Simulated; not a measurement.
**Run report: SnSe (charge +0.5), single-point calculation**

System: SnSe (2 atoms in the cell, total charge +0.5).
Method: DFT PBE, scalar-relativistic, plane waves, PAW, no spin polarisation.

The structure derives from an entry of the Crystallography Open Database. Figures and captions count atoms from 1; the log counts them from 0 in places.

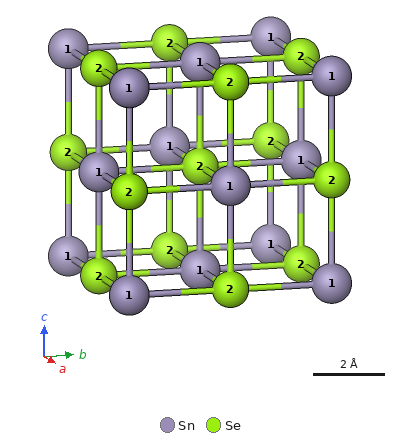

Fig. 1: The structure as given in the input (ball-and-stick view of the cell 4 times as large as that of the calculation, set on its symmetry axes, seen slightly off an axis; atoms are numbered from 1 in the order of the input).

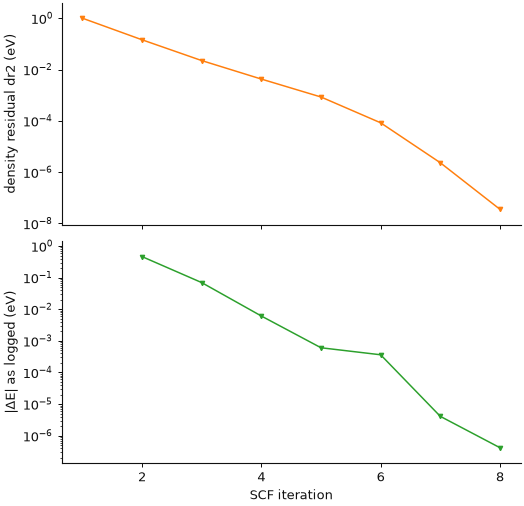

Fig. 2: Convergence of the self-consistent field: density residual dr2 and size of the energy change against the SCF iteration. The residual falls at every step.

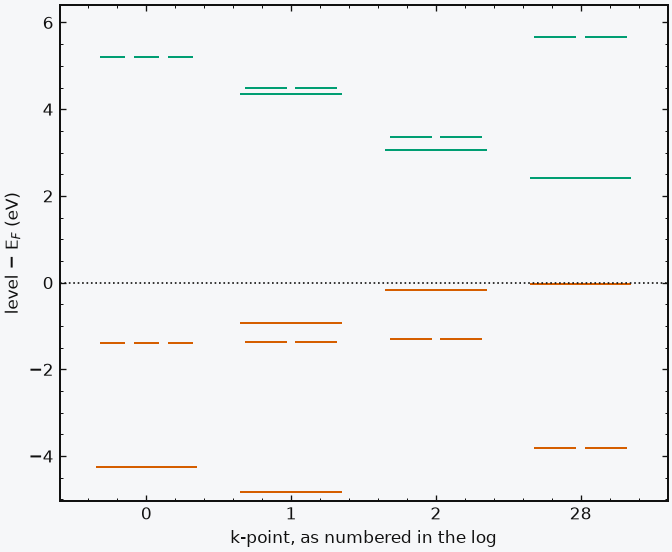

Fig. 3: Kohn–Sham levels near the Fermi level (dotted) at the few k-points that the log prints; levels within 0.02 eV of each other stand side by side. The system is metallic on the full mesh.

The input that produced these results follows, with the program's output.

## The input
```yaml
crystal:
  lattice:
    - [0.0, 3.01, 3.01]
    - [3.01, 0.0, 3.01]
    - [3.01, 3.01, 0.0]
  atoms:
    - { symbol: Sn, position: [0.0, 0.0, 0.0] }
    - { symbol: Se, position: [0.5, 0.5, 0.5] }
total_charge: 0.5
basis:
  ecutwfc: 420
  fft_grid_basis: typed
kpoints:
  mp_grid: { grid: [8, 8, 8] }
hamiltonian:
  xc: pbe
  pseudopotentials: { kind: paw }
scf:
  occupations: { method: gaussian, width: 0.05 }
output:
  forces: true
  stress: true
  eigenvalues: true
  bader: true
  write_density: true
  volumetric_format: npy
```

Launched with:
```bash
dft run input.yaml --threads 1 --pin off --max-ram 2560MiB --backend cpu --events-out ev --progress --plain --runs-dir out
```

## What the program printed
```
Engine: dft, aarch64-unknown-linux-gnu
Pseudopotentials: kind: paw
Pseudopotential: Sn, paw, valence charge 14, recommended cutoff 420 eV (normal), Sn.paw
Pseudopotential: Se, paw, valence charge 16, recommended cutoff 420 eV (normal), Se.paw
Functional definition: PBE
  parameter kappa = 0.804
  parameter beta = 0.06672455060314922
  exchange = pbe_x(kappa = kappa, mu = beta*pi^2/3)
  correlation = pbe_c(beta = beta)
Crystal: 2 atoms, lattice volume = 54.542 Å³
Basis set: ecut = 420 eV, 1067 PW (Γ), exchange–correlation on 60×60×60 points (8 copies of the dense FFT grid, shifted against one another)
Bands: 19, of which v1, the nominal top of the filled ones, is band 15 counted from 1 (14 counted from 0)
Symmetry: 48 space group operations
Space group: Fm-3m (ITA 225), of the structure as read, at distance tolerance 3.8e-5 Å
k-points: 29 of 512
Non-local potential: Sn, projectors of the file, l = 0: 2, l = 1: 2, l = 2: 2, l = 3: 2
Non-local potential: Se, projectors of the file, l = 0: 2, l = 1: 2, l = 2: 3, l = 3: 1
PAW form: soft (Blöchl's): semilocal exchange-correlation on the pseudo side does not see the compensation charge
PAW one-centre angular grid: Sn, 590 points (default); XC on 64 Gauss nodes
PAW one-centre angular grid: Se, 590 points (default); XC on 64 Gauss nodes
Initial density: superposition of atomic densities (neutral atoms scaled as one to the charged cell's electrons: chi_scale 0, normalization atom), corrected by the library's trained network
Initial wavefunctions: pseudopotential atomic-orbital guess
Functional: x = pbe(κ = 0.804, μ = 0.2195149727645171), c = pbe(β = 0.06672455060314922)
SCF iter   1: F=—  HF=-11498.986643 eV  |F-HF|=—  |Δ(HF+E_count)|=         —  Δρ=4.35e-2  dr2=1.00e0  ethr=1.77e-3  ⟨swp⟩=5.8  Hψ=2771  notcnv=0
preconditioner: auto → LDOS  [metal: Δε(μ)=0.014 eV  Ē_g=18.354 eV  σ=0.050 eV  W_gap=0.16  n_scr=14 (ndim 8)  ℏωp=22.2 eV  f_vac=0.016  D(μ)=2.91/eV (n_scr^D=26)  β→1.0]
SCF iter   2: F=—  HF=-11498.525129 eV  |F-HF|=—  |Δ(HF+E_count)|=   4.62e-1  Δρ=1.85e-2  dr2=1.44e-1  ethr=1.77e-3  ⟨swp⟩=3.0  Hψ=1505  notcnv=0  defer=5
SCF iter   3: F=—  HF=-11498.455516 eV  |F-HF|=—  |Δ(HF+E_count)|=   6.96e-2  Δρ=5.92e-3  dr2=2.23e-2  ethr=4.88e-4  ⟨swp⟩=3.0  Hψ=1204  notcnv=0  defer=5
SCF iter   4: F=—  HF=-11498.449412 eV  |F-HF|=—  |Δ(HF+E_count)|=   6.10e-3  Δρ=2.12e-3  dr2=4.24e-3  ethr=7.54e-5  ⟨swp⟩=2.8  Hψ=1075  notcnv=0  defer=5
SCF iter   5: F=—  HF=-11498.448808 eV  |F-HF|=—  |Δ(HF+E_count)|=   6.04e-4  Δρ=7.82e-4  dr2=8.49e-4  ethr=1.44e-5  ⟨swp⟩=2.1  Hψ=920  notcnv=0  defer=5
SCF iter   6: F=—  HF=-11498.448446 eV  |F-HF|=—  |Δ(HF+E_count)|=   3.62e-4  Δρ=3.53e-4  dr2=8.38e-5  ethr=2.88e-6  ⟨swp⟩=2.0  Hψ=972  notcnv=0  defer=5
SCF iter   7: F=—  HF=-11498.448442 eV  |F-HF|=—  |Δ(HF+E_count)|=   4.09e-6  Δρ=4.75e-5  dr2=2.33e-6  ethr=2.84e-7  ⟨swp⟩=3.0  Hψ=987  notcnv=0  defer=5
SCF iter   8: F=-11498.448442 eV  HF=-11498.448442 eV  |F-HF|=2.14e-8  |Δ(HF+E_count)|=   4.16e-7  Δρ=6.59e-6  dr2=3.57e-8  ethr=3.39e-10  ⟨swp⟩=5.3  Hψ=3212  notcnv=0
SCF 1 converged in 8 iterations: F = -11498.448442 eV  dr2 = 3.57e-8
  greatest PAW one-centre occupation: 1.000 electrons in one spin orbital (limit 2), on the Se atom at site 1 (counted from 0), in its partial waves of l = 2
SCF converged after 8 iterations
Free energy (F): -11498.448442 eV
Harris-Foulkes:  -11498.448442 eV  (|F-HF|=2.14e-8)
Internal energy: -11498.444790 eV  (E = F + TS)
E sigma→0 (E₀):  -11498.446616 eV
Entropy (-TS):   -0.003651 eV (-1.826 meV/atom)
Fermi energy:    8.279052 eV
--- Per-component energies (eV) ---
  E_band       = -484.489676
  E_kinetic    = 295.969517
  E_local      = -3321.886612  (includes V_loc(G=0)·N_el)
  E_nonlocal   = -627.832700
  E_hartree    = 1745.519312
  E_xc         = -481.488767
  E_vxc        = -187.064100  (∫ρ·V_xc dr)
  E_paw        = -6046.338978  (= ΣΔE_a)
  E_vpaw       = -134.711810  (= ΣTr[D̂ρ^β])
  E_aug_tail   = -0.000575  (compensation charges beyond the density's cutoff)
  E_ewald      = -3062.385987
  E_smearing   = -0.003651  (= −TS)
  E_closure    = -0.000000  (closes the sum)
  E_deformation_potential = 7.084232  (in the stress; not in F)
  Σ components = -11498.448442   (vs F -11498.448442, Δ=0.00e0)
--- Forces (eV/Å), atoms counted from 1 ---
  atom   1  Sn    -0.00000000     0.00000000     0.00000000
  atom   2  Se     0.00000000    -0.00000000    -0.00000000
  max |Σ_I F_I| component: 1.09e-29 eV/Å
--- Stress (GPa, compression-positive) ---
       -0.991826      -0.000000       0.000000
       -0.000000      -0.991826       0.000000
        0.000000       0.000000      -0.991826
  P = ⅓ Tr σ = -0.9918 GPa (-9.918 kbar)
--- Band table (eV; the first three rows and the last of 29) ---
  k-point 0: bands = ["-38.8746", "-38.8746", "-38.8730", "-38.8730", "-38.8730", "-12.6500", "-12.6500", "-12.6500", "-12.6500", "-12.6500", "-4.8201", "4.0212", "6.8802", "6.8802", "6.8802", "13.4861", "13.4861", "13.4861", "15.1610"]
  k-point 1: bands = ["-38.8746", "-38.8746", "-38.8730", "-38.8730", "-38.8730", "-12.6511", "-12.6511", "-12.6496", "-12.6482", "-12.6482", "-4.7150", "3.4498", "6.9008", "6.9008", "7.3448", "12.6391", "12.7669", "12.7669", "15.1755"]
  k-point 2: bands = ["-38.8746", "-38.8746", "-38.8730", "-38.8730", "-38.8730", "-12.6539", "-12.6539", "-12.6487", "-12.6438", "-12.6438", "-4.4331", "2.3899", "6.9684", "6.9684", "8.1194", "11.3432", "11.6291", "11.6291", "15.4958"]
  k-point 28: bands = ["-38.8746", "-38.8745", "-38.8730", "-38.8730", "-38.8729", "-12.6688", "-12.6492", "-12.6448", "-12.6448", "-12.6332", "-3.6431", "2.2318", "4.4663", "4.4663", "8.2474", "10.6880", "13.9537", "13.9537", "16.4642"]
--- Bader charges: 2 sites ---
  site symbol  charge [e]  shift [e]
     0     Sn      1.1140     0.0000
     1     Se     -0.6140     0.0000
  estimated error of the sums over rays = 2.3e-4 e
```

## Summary

- outcome: converged
- space group (tolerance 0.01 Å): Fm-3m (225)
- electrons treated: 29.500
- free energy: −11498.4484 eV
- Fermi energy: 8.279 eV
- gap on the k-point mesh: none (metallic)
- pressure: −0.99 GPa
- largest force (length of the vector): under 0.001 eV/Å
- hardware: 1 thread of Arm Neoverse N1, 98 GiB of memory available, shared host
- wall time: 14 s
- peak memory: 0.33 GiB
